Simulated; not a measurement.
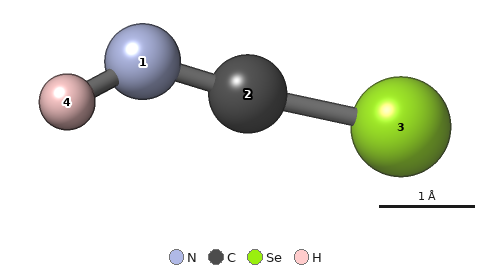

Fig. 1: The structure as given in the input (ball-and-stick view, seen at a tilt; atoms are numbered from 1 in the order of the input).

## Single-point calculation of CHNSe

System: CHNSe.
Method: RKS B3LYP-D4/def2-TZVPP.

The geometry is a minimum found at another level. The geometry comes from this level: PBE0-D4/def2-TZVP.

The program's output
```
Functional definition: B3LYP
  name "B3LYP"
  cite "Stephens, Devlin, Chabalowski & Frisch, J. Phys. Chem. 98, 11623 (1994) doi:10.1021/j100096a001"
  cite "Becke, Phys. Rev. A 38, 3098 (1988) doi:10.1103/PhysRevA.38.3098"
  cite "Lee, Yang & Parr, Phys. Rev. B 37, 785 (1988) doi:10.1103/PhysRevB.37.785"
  cite "Vosko, Wilk & Nusair, Can. J. Phys. 58, 1200 (1980) doi:10.1139/p80-159"
  parameter a0 = 0.2
  parameter ax = 0.72
  parameter ac = 0.81
  exchange = (1 - a0 - ax)*slater_x + ax*b88_x + a0*exact_x
  correlation = (1 - ac)*vwn_rpa_c + ac*lyp_c
803 factors; their error is unknown
mean field evaluation 1: about -67883.8976 eV, gradient 7.0e1 eV
mean field evaluation 2: about -67845.1086 eV, gradient 1.3e2 eV
mean field evaluation 4: about -67892.8068 eV, gradient 2.3e1 eV
mean field evaluation 8: about -67893.9328 eV, gradient 1.8e-1 eV
mean field evaluation 16: about -67894.2702 eV, gradient 1.6e-4 eV
mean field -67894.27023123 eV, -2495.0684106084 hartree, gradient 1.9e-5 eV, S^2 0.000000; 0 other end points of the search recorded, 0 dependent functions left out
reference -67894.27041257 eV, -2495.0684172726 hartree; 24, 24 occupied and 100, 100 virtual orbitals, 803 factors
Total energy: -67894.38361490 eV, -2495.0725773815 hartree
```

This output came from the following input.

Input
```yaml
crystal:
  periodic: [false, false, false]
  atoms:
    - {symbol: N, position_ang: [-0.433915, 0.506960, -0.530939]}
    - {symbol: C, position_ang: [0.326398, -0.143476, 0.116199]}
    - {symbol: Se, position_ang: [1.533353, -1.020013, 0.957783]}
    - {symbol: H, position_ang: [-1.425836, 0.656529, -0.543043]}
basis:
  gaussian: {orbitals: def2-TZVPP}
hamiltonian: {xc: {name: B3LYP}, dispersion: d4}
```

Command:
```bash
dft run in.yaml --threads 2 --pin off --events-out ev --progress --plain --max-ram 4352MiB
```

Results in brief

```json
{"quantity": "outcome", "value": "converged"}
{"quantity": "total energy", "value": "−67894.3836 eV"}
{"quantity": "mean-field energy", "value": "−67894.2704 eV"}
{"quantity": "dispersion energy", "value": "−0.1132 eV"}
{"quantity": "SCF solution under orbital rotations", "value": "stable"}
{"quantity": "hardware", "value": "2 threads of Arm Neoverse V1, 95 GiB of memory available, shared host"}
{"quantity": "wall time", "value": "1.6 s (CPU time 3.1 s)"}
{"quantity": "peak memory", "value": "0.3 GiB"}
```
